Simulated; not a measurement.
# ε₂ of ZnO: PBE, PBEsol and r²SCAN compared

Zincite (ZnO), hexagonal, space group P6₃mc (No. 186), with a = 3.249 Å and c = 5.206 Å. The same cell was run with PBE, PBEsol and r²SCAN on 12 × 12 × 7 k-points with the bands interpolated in between, for independent particles. The plot shows ε₂ for a field across the optic axis.

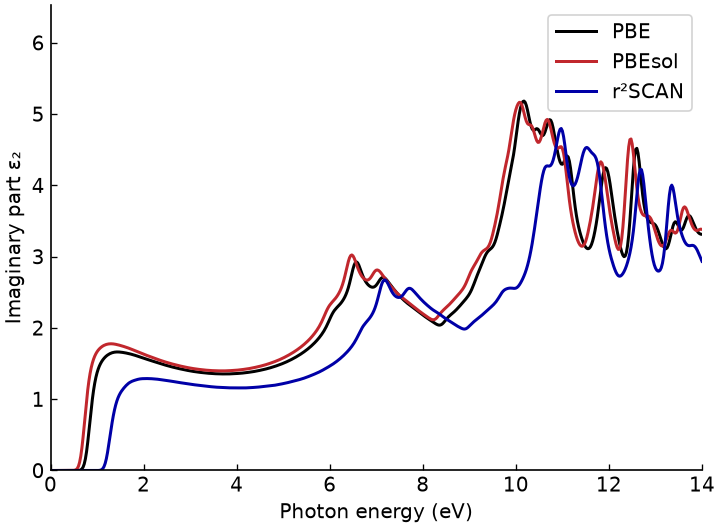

| functional | smallest vertical gap (eV) | ε∞, field across the optic axis |
| --- | --- | --- |
| PBE | 0.80 | 5.20 |
| PBEsol | 0.70 | 5.48 |
| r²SCAN | 1.23 | 4.37 |

r²SCAN opens the widest vertical gap, 1.23 eV, 0.53 eV more than PBEsol, and has the lowest ε∞. The attraction between electron and hole is left out; it would move strength to lower energies. Local fields are left out. All of these functionals as a rule give too small a gap.

Unless a measurement is named, the values are calculated.

Wall times of the underlying runs (SCF, optical response and bands, ZnO, 4 atoms, k-mesh 8×8×5, dense mesh 12×12×7), all on 4 threads of Intel Xeon at 2.50GHz (Skylake/Cascade Lake), shared host:

| level | cutoff | wall time |
| --- | --- | --- |
| PBEsol | 420 eV | 52 s |
| r2SCAN | 500 eV | 59 s |
| PBE | 420 eV | 57 s |
